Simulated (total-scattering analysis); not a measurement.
# The fcc solid solution Cu₀.₅₅Au₀.₄₅ on heating

500 atoms of the fcc solid solution Cu₀.₅₅Au₀.₄₅ were heated step by step at zero pressure. The method: classical molecular dynamics, EAM universal-3 functions (Foiles, Baskes and Daw, Phys. Rev. B 33, 7983 (1986)). Each point is an average over 5.2 ps; the energy holds the mean potential energy and 3/2 kT of motion. The run at 1070 K is left out, neither a sound crystal nor a full liquid.

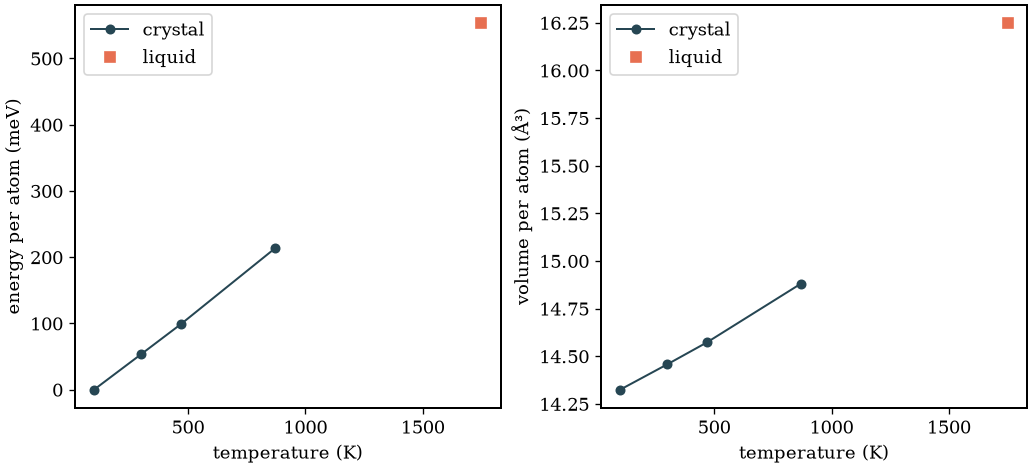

In the crystal the energy rises in a nearly straight line. Up to 470 K its slope is 3.10 k per atom (k is Boltzmann's constant). Classical mechanics gives 3 k for atoms on harmonic springs, half in motion and half in the springs: the rule of Dulong and Petit. Quantum effects, which this run leaves out, would lower it at low temperature. The volume per atom grows with it. A straight line up to 470 K means a linear expansion coefficient of 15 × 10⁻⁶ per K (a third of the relative slope of the volume). That is this potential's value, not a measured one. The crystal still holds at 870 K, and the run at 1750 K is liquid. The melting point can't be read off from that: a small perfect crystal without a surface overheats, so it may even lie below 870 K.

| T (K) | state | energy from the first point (meV/atom) | volume (Å³/atom) |
| --- | --- | --- | --- |
| 100 | crystal | 0.0 | 14.325 |
| 300 | crystal | 53.4 | 14.457 |
| 470 | crystal | 98.9 | 14.573 |
| 870 | crystal | 213.1 | 14.881 |
| 1750 | liquid | 553.0 | 16.247 |

Values given without a source come from calculations.

Run time: 21 s on 1 thread of Arm Neoverse V1, shared host (LAMMPS, dynamics of 29500 steps in all, Cu277Au223, 500 atoms).
